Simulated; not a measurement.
# GaLi− (doublet): PBE0, B3LYP, r2SCANh over a scan of the distance Ga1–Li2, aug-cc-pVDZ, part 2 of 3

Gaussian basis; aug-cc-pVDZ, all electrons in the functionals.

**8. PBE0, 4.491 Å**

in.yaml

```yaml
crystal:
  periodic: [false, false, false]
  atoms:
    - {symbol: Ga, position_ang: [0.000000, 0.000000, 0.000000]}
    - {symbol: Li, position_ang: [0.000000, 0.000000, 4.491000]}
basis:
  gaussian: {orbitals: aug-cc-pVDZ}
total_charge: -1
magnetization: {spin_polarized: true, initial_magnetization: 1}
hamiltonian: {xc: {name: PBE0}}
output: {forces: true, orbitals: {seedname: orbitals}}
```

Launch:

```console
> dft run in.yaml --threads 1 --pin off --events-out ev --progress --plain --max-ram 2393MiB
```

What it wrote (excerpt; [...] marks lines left out):

```text
Functional definition: PBE0
  name "PBE0"
  cite "Adamo & Barone, J. Chem. Phys. 110, 6158 (1999) doi:10.1063/1.478522"
  cite "Perdew, Burke & Ernzerhof, Phys. Rev. Lett. 77, 3865 (1996) doi:10.1103/PhysRevLett.77.3865"
  parent pbe
[...]
609 factors; integrals over basis functions are off by at most 3.3e-4 eV
[...]
mean field -52573.25996705 eV, -1932.0316683534 hartree, gradient 2.1e-5 eV, S^2 1.325588; 17 other end points of the search recorded, 0 dependent functions left out
[...]
reference -52573.26000497 eV, -1932.0316697473 hartree; 18, 17 occupied and 41, 42 virtual orbitals, 609 factors
Total energy: -52573.26000497 eV, -1932.0316697473 hartree
Atom 0 at     0.000000     0.000000     0.000000 Å, force     0.000000     0.000000     0.252700 eV/Å
Atom 1 at     0.000000     0.000000     4.491000 Å, force    -0.000000    -0.000000    -0.252700 eV/Å
Dipole moment:    -0.000000     0.000000    -2.050018 e Å
```

It took 27 s on 1 thread of Arm Neoverse V2, shared host.

From the report: ⟨S²⟩ of the determinant 1.326 (pure doublet: 0.75). The determinant is far from a pure spin state, so its energy mixes those of several spin states (harmless only where they are near-degenerate, as at dissociation).

From 2.809 Å: +0.454 eV.

**9. PBE0, 5.075 Å**

Edit in.yaml of step 8 so:

```diff
@@ -4,3 +4,3 @@
     - {symbol: Ga, position_ang: [0.000000, 0.000000, 0.000000]}
-    - {symbol: Li, position_ang: [0.000000, 0.000000, 4.491000]}
+    - {symbol: Li, position_ang: [0.000000, 0.000000, 5.075000]}
 basis:
```

The command is unchanged.

What it wrote (excerpt; [...] marks lines left out):

```text
Functional definition: PBE0
  name "PBE0"
  cite "Adamo & Barone, J. Chem. Phys. 110, 6158 (1999) doi:10.1063/1.478522"
  cite "Perdew, Burke & Ernzerhof, Phys. Rev. Lett. 77, 3865 (1996) doi:10.1103/PhysRevLett.77.3865"
  parent pbe
[...]
608 factors; integrals over basis functions are off by at most 3.7e-4 eV
[...]
mean field -52573.13349642 eV, -1932.0270206437 hartree, gradient 5.2e-7 eV, S^2 1.309385; 18 other end points of the search recorded, 0 dependent functions left out
[...]
reference -52573.13353427 eV, -1932.0270220346 hartree; 18, 17 occupied and 41, 42 virtual orbitals, 608 factors
Total energy: -52573.13353427 eV, -1932.0270220346 hartree
Atom 0 at     0.000000     0.000000     0.000000 Å, force    -0.000000    -0.000000     0.181753 eV/Å
Atom 1 at     0.000000     0.000000     5.075000 Å, force     0.000000     0.000000    -0.181753 eV/Å
Dipole moment:     0.000000    -0.000000    -2.314420 e Å
```

It took 32 s on 1 thread of Arm Neoverse V2, shared host.

From the report: ⟨S²⟩ of the determinant 1.309 (pure doublet: 0.75). The determinant is far from a pure spin state, so its energy mixes those of several spin states (harmless only where they are near-degenerate, as at dissociation).

From 2.809 Å: +0.580 eV.

The fields below are evaluated on a grid from the run's orbitals.

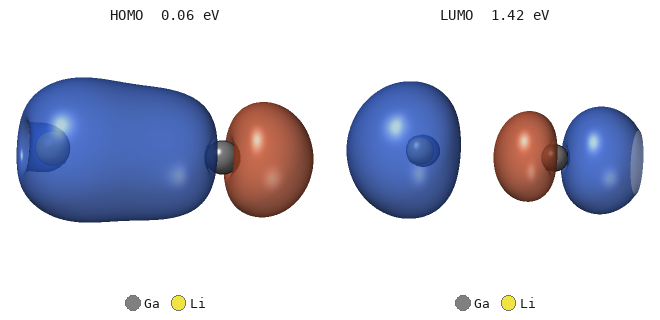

Frontier orbitals at PBE0/aug-cc-pVDZ (alpha spin); each surface holds 70 % of the orbital's density, blue and red mark the sign. The LUMO is diffuse and is cut off by the edge of the grid.

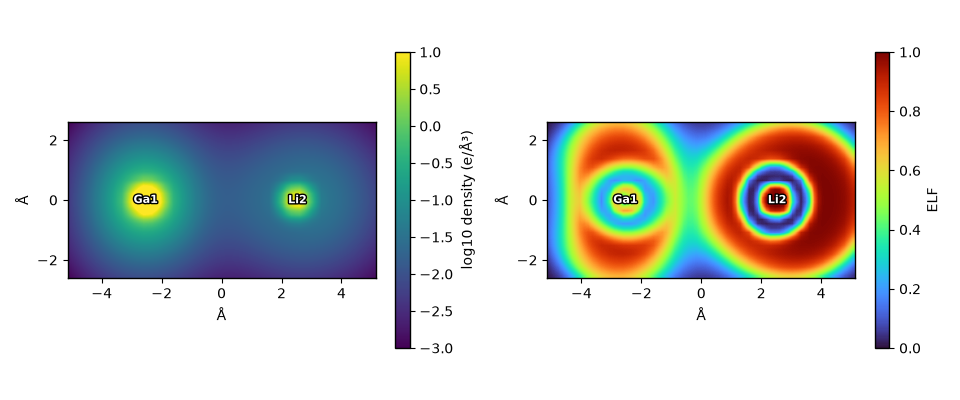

Density (left) and ELF (right) in a plane through or near 2 of the atoms.

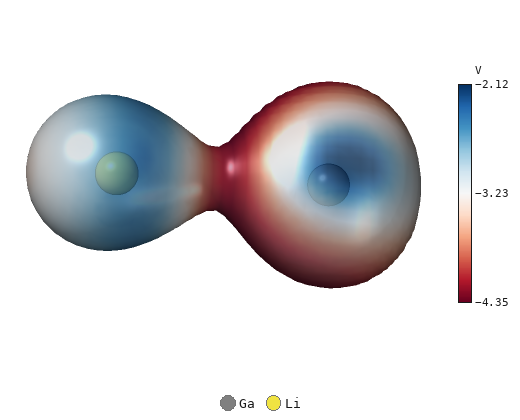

Electrostatic potential on the surface of density 0.002 e/bohr³; red is low, blue high. It runs from -4.35 to -2.12 V.

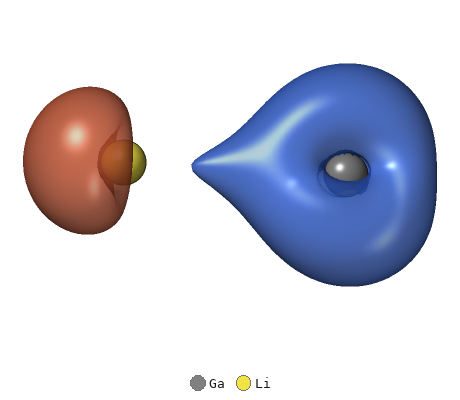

Spin density at ±0.01 e/Å³ (alpha excess blue, beta excess red).

**10. B3LYP, 2.274 Å**

in.yaml

```yaml
crystal:
  periodic: [false, false, false]
  atoms:
    - {symbol: Ga, position_ang: [0.000000, 0.000000, 0.000000]}
    - {symbol: Li, position_ang: [0.000000, 0.000000, 2.274000]}
basis:
  gaussian: {orbitals: aug-cc-pVDZ}
total_charge: -1
magnetization: {spin_polarized: true, initial_magnetization: 1}
hamiltonian: {xc: {name: B3LYP}}
```

Same command.

What it wrote (excerpt; [...] marks lines left out):

```text
Functional definition: B3LYP
  name "B3LYP"
  cite "Stephens, Devlin, Chabalowski & Frisch, J. Phys. Chem. 98, 11623 (1994) doi:10.1021/j100096a001"
  cite "Becke, Phys. Rev. A 38, 3098 (1988) doi:10.1103/PhysRevA.38.3098"
  cite "Lee, Yang & Parr, Phys. Rev. B 37, 785 (1988) doi:10.1103/PhysRevB.37.785"
  cite "Vosko, Wilk & Nusair, Can. J. Phys. 58, 1200 (1980) doi:10.1139/p80-159"
[...]
608 factors; integrals over basis functions are off by at most 5.9e-4 eV
[...]
mean field -52582.40698212 eV, -1932.3678149573 hartree, gradient 9.1e-6 eV, S^2 1.383533; 20 other end points of the search recorded, 0 dependent functions left out
reference -52582.40715446 eV, -1932.3678212908 hartree; 18, 17 occupied and 41, 42 virtual orbitals, 608 factors
Total energy: -52582.40715446 eV, -1932.3678212908 hartree
```

Run time: 51 s. Hardware: 1 thread of Arm Neoverse V2, shared host.

From the report: ⟨S²⟩ of the determinant 1.384 (pure doublet: 0.75). The determinant is far from a pure spin state, so its energy mixes those of several spin states (harmless only where they are near-degenerate, as at dissociation).

**11. B3LYP, 2.567 Å**

Edit in.yaml of step 10 so:

```diff
@@ -4,3 +4,3 @@
     - {symbol: Ga, position_ang: [0.000000, 0.000000, 0.000000]}
-    - {symbol: Li, position_ang: [0.000000, 0.000000, 2.274000]}
+    - {symbol: Li, position_ang: [0.000000, 0.000000, 2.567000]}
 basis:
```

Launched as before.

What it wrote (excerpt; [...] marks lines left out):

```text
Functional definition: B3LYP
  name "B3LYP"
  cite "Stephens, Devlin, Chabalowski & Frisch, J. Phys. Chem. 98, 11623 (1994) doi:10.1021/j100096a001"
  cite "Becke, Phys. Rev. A 38, 3098 (1988) doi:10.1103/PhysRevA.38.3098"
  cite "Lee, Yang & Parr, Phys. Rev. B 37, 785 (1988) doi:10.1103/PhysRevB.37.785"
  cite "Vosko, Wilk & Nusair, Can. J. Phys. 58, 1200 (1980) doi:10.1139/p80-159"
[...]
608 factors; integrals over basis functions are off by at most 6.0e-4 eV
[...]
mean field -52582.69083499 eV, -1932.3782463577 hartree, gradient 7.4e-6 eV, S^2 1.182730; 12 other end points of the search recorded, 0 dependent functions left out
reference -52582.69101488 eV, -1932.3782529687 hartree; 18, 17 occupied and 41, 42 virtual orbitals, 608 factors
Total energy: -52582.69101488 eV, -1932.3782529687 hartree
```

Run time: 40 s. Hardware: 1 thread of Arm Neoverse V2, shared host.

From the report: ⟨S²⟩ of the determinant 1.183 (pure doublet: 0.75).

**12. B3LYP, 2.809 Å**

Edit in.yaml of step 11 so:

```diff
@@ -4,3 +4,3 @@
     - {symbol: Ga, position_ang: [0.000000, 0.000000, 0.000000]}
-    - {symbol: Li, position_ang: [0.000000, 0.000000, 2.567000]}
+    - {symbol: Li, position_ang: [0.000000, 0.000000, 2.808800]}
 basis:
```

Same command.

What it wrote (excerpt; [...] marks lines left out):

```text
Functional definition: B3LYP
  name "B3LYP"
  cite "Stephens, Devlin, Chabalowski & Frisch, J. Phys. Chem. 98, 11623 (1994) doi:10.1021/j100096a001"
  cite "Becke, Phys. Rev. A 38, 3098 (1988) doi:10.1103/PhysRevA.38.3098"
  cite "Lee, Yang & Parr, Phys. Rev. B 37, 785 (1988) doi:10.1103/PhysRevB.37.785"
  cite "Vosko, Wilk & Nusair, Can. J. Phys. 58, 1200 (1980) doi:10.1139/p80-159"
[...]
609 factors; integrals over basis functions are off by at most 4.9e-4 eV
[...]
mean field -52582.74791190 eV, -1932.3803438955 hartree, gradient 1.3e-5 eV, S^2 1.162156; 8 other end points of the search recorded, 0 dependent functions left out
reference -52582.74809027 eV, -1932.3803504505 hartree; 18, 17 occupied and 41, 42 virtual orbitals, 609 factors
Total energy: -52582.74809027 eV, -1932.3803504505 hartree
```

Run time: 37 s. Hardware: 1 thread of Arm Neoverse V2, shared host.

From the report: ⟨S²⟩ of the determinant 1.162 (pure doublet: 0.75).

**13. B3LYP, 3.022 Å**

Edit in.yaml of step 12 so:

```diff
@@ -4,3 +4,3 @@
     - {symbol: Ga, position_ang: [0.000000, 0.000000, 0.000000]}
-    - {symbol: Li, position_ang: [0.000000, 0.000000, 2.808800]}
+    - {symbol: Li, position_ang: [0.000000, 0.000000, 3.022000]}
 basis:
```

The command is unchanged.

What it wrote (excerpt; [...] marks lines left out):

```text
Functional definition: B3LYP
  name "B3LYP"
  cite "Stephens, Devlin, Chabalowski & Frisch, J. Phys. Chem. 98, 11623 (1994) doi:10.1021/j100096a001"
  cite "Becke, Phys. Rev. A 38, 3098 (1988) doi:10.1103/PhysRevA.38.3098"
  cite "Lee, Yang & Parr, Phys. Rev. B 37, 785 (1988) doi:10.1103/PhysRevB.37.785"
  cite "Vosko, Wilk & Nusair, Can. J. Phys. 58, 1200 (1980) doi:10.1139/p80-159"
[...]
609 factors; integrals over basis functions are off by at most 3.9e-4 eV
[...]
mean field -52582.72951415 eV, -1932.3796677907 hartree, gradient 1.4e-5 eV, S^2 1.155566; 5 other end points of the search recorded, 0 dependent functions left out
reference -52582.72969196 eV, -1932.3796743254 hartree; 18, 17 occupied and 41, 42 virtual orbitals, 609 factors
Total energy: -52582.72969196 eV, -1932.3796743254 hartree
```

Run time: 30 s. Hardware: 1 thread of Arm Neoverse V2, shared host.

From the report: ⟨S²⟩ of the determinant 1.156 (pure doublet: 0.75).

From 2.809 Å: +0.018 eV.

**14. B3LYP, 3.427 Å**

Edit in.yaml of step 13 so:

```diff
@@ -4,3 +4,3 @@
     - {symbol: Ga, position_ang: [0.000000, 0.000000, 0.000000]}
-    - {symbol: Li, position_ang: [0.000000, 0.000000, 3.022000]}
+    - {symbol: Li, position_ang: [0.000000, 0.000000, 3.427000]}
 basis:
```

Launched as before.

What it wrote (excerpt; [...] marks lines left out):

```text
Functional definition: B3LYP
  name "B3LYP"
  cite "Stephens, Devlin, Chabalowski & Frisch, J. Phys. Chem. 98, 11623 (1994) doi:10.1021/j100096a001"
  cite "Becke, Phys. Rev. A 38, 3098 (1988) doi:10.1103/PhysRevA.38.3098"
  cite "Lee, Yang & Parr, Phys. Rev. B 37, 785 (1988) doi:10.1103/PhysRevB.37.785"
  cite "Vosko, Wilk & Nusair, Can. J. Phys. 58, 1200 (1980) doi:10.1139/p80-159"
[...]
609 factors; integrals over basis functions are off by at most 4.7e-4 eV
[...]
mean field -52582.62364964 eV, -1932.3757773418 hartree, gradient 8.9e-6 eV, S^2 1.154145; 4 other end points of the search recorded, 0 dependent functions left out
reference -52582.62382744 eV, -1932.3757838760 hartree; 18, 17 occupied and 41, 42 virtual orbitals, 609 factors
Total energy: -52582.62382744 eV, -1932.3757838760 hartree
```

Run time: 28 s. Hardware: 1 thread of Arm Neoverse V2, shared host.

From the report: ⟨S²⟩ of the determinant 1.154 (pure doublet: 0.75).

From 2.809 Å: +0.124 eV.

**15. B3LYP, 3.837 Å**

Edit in.yaml of step 14 so:

```diff
@@ -4,3 +4,3 @@
     - {symbol: Ga, position_ang: [0.000000, 0.000000, 0.000000]}
-    - {symbol: Li, position_ang: [0.000000, 0.000000, 3.427000]}
+    - {symbol: Li, position_ang: [0.000000, 0.000000, 3.837000]}
 basis:
```

The command is unchanged.

What it wrote (excerpt; [...] marks lines left out):

```text
Functional definition: B3LYP
  name "B3LYP"
  cite "Stephens, Devlin, Chabalowski & Frisch, J. Phys. Chem. 98, 11623 (1994) doi:10.1021/j100096a001"
  cite "Becke, Phys. Rev. A 38, 3098 (1988) doi:10.1103/PhysRevA.38.3098"
  cite "Lee, Yang & Parr, Phys. Rev. B 37, 785 (1988) doi:10.1103/PhysRevB.37.785"
  cite "Vosko, Wilk & Nusair, Can. J. Phys. 58, 1200 (1980) doi:10.1139/p80-159"
[...]
609 factors; integrals over basis functions are off by at most 4.9e-4 eV
[...]
mean field -52582.49760177 eV, -1932.3711451680 hartree, gradient 1.9e-5 eV, S^2 1.152134; 6 other end points of the search recorded, 0 dependent functions left out
reference -52582.49778037 eV, -1932.3711517315 hartree; 18, 17 occupied and 41, 42 virtual orbitals, 609 factors
Total energy: -52582.49778037 eV, -1932.3711517315 hartree
```

Wall time 29 s (1 thread of Arm Neoverse V2, shared host).

From the report: ⟨S²⟩ of the determinant 1.152 (pure doublet: 0.75).

From 2.809 Å: +0.250 eV.

**16. B3LYP, 4.491 Å**

Edit in.yaml of step 15 so:

```diff
@@ -4,3 +4,3 @@
     - {symbol: Ga, position_ang: [0.000000, 0.000000, 0.000000]}
-    - {symbol: Li, position_ang: [0.000000, 0.000000, 3.837000]}
+    - {symbol: Li, position_ang: [0.000000, 0.000000, 4.491000]}
 basis:
```

Launched as before.

What it wrote (excerpt; [...] marks lines left out):

```text
Functional definition: B3LYP
  name "B3LYP"
  cite "Stephens, Devlin, Chabalowski & Frisch, J. Phys. Chem. 98, 11623 (1994) doi:10.1021/j100096a001"
  cite "Becke, Phys. Rev. A 38, 3098 (1988) doi:10.1103/PhysRevA.38.3098"
  cite "Lee, Yang & Parr, Phys. Rev. B 37, 785 (1988) doi:10.1103/PhysRevB.37.785"
  cite "Vosko, Wilk & Nusair, Can. J. Phys. 58, 1200 (1980) doi:10.1139/p80-159"
[...]
609 factors; integrals over basis functions are off by at most 3.3e-4 eV
[...]
mean field -52582.33087844 eV, -1932.3650181986 hartree, gradient 1.4e-5 eV, S^2 1.144523; 4 other end points of the search recorded, 0 dependent functions left out
reference -52582.33106058 eV, -1932.3650248921 hartree; 18, 17 occupied and 41, 42 virtual orbitals, 609 factors
Total energy: -52582.33106058 eV, -1932.3650248921 hartree
```

It took 26 s on 1 thread of Arm Neoverse V2, shared host.

From the report: ⟨S²⟩ of the determinant 1.145 (pure doublet: 0.75).

From 2.809 Å: +0.417 eV.

**17. B3LYP, 5.075 Å**

Edit in.yaml of step 16 so:

```diff
@@ -4,3 +4,3 @@
     - {symbol: Ga, position_ang: [0.000000, 0.000000, 0.000000]}
-    - {symbol: Li, position_ang: [0.000000, 0.000000, 4.491000]}
+    - {symbol: Li, position_ang: [0.000000, 0.000000, 5.075000]}
 basis:
```

Same command.

What it wrote (excerpt; [...] marks lines left out):

```text
Functional definition: B3LYP
  name "B3LYP"
  cite "Stephens, Devlin, Chabalowski & Frisch, J. Phys. Chem. 98, 11623 (1994) doi:10.1021/j100096a001"
  cite "Becke, Phys. Rev. A 38, 3098 (1988) doi:10.1103/PhysRevA.38.3098"
  cite "Lee, Yang & Parr, Phys. Rev. B 37, 785 (1988) doi:10.1103/PhysRevB.37.785"
  cite "Vosko, Wilk & Nusair, Can. J. Phys. 58, 1200 (1980) doi:10.1139/p80-159"
[...]
608 factors; integrals over basis functions are off by at most 3.7e-4 eV
[...]
mean field -52582.22980327 eV, -1932.3613037547 hartree, gradient 1.7e-5 eV, S^2 1.142167; 8 other end points of the search recorded, 0 dependent functions left out
reference -52582.22998966 eV, -1932.3613106045 hartree; 18, 17 occupied and 41, 42 virtual orbitals, 608 factors
Total energy: -52582.22998966 eV, -1932.3613106045 hartree
```

Run time: 38 s. Hardware: 1 thread of Arm Neoverse V2, shared host.

From the report: ⟨S²⟩ of the determinant 1.142 (pure doublet: 0.75).

From 2.809 Å: +0.518 eV.

(Continued in part 3 of 3.)
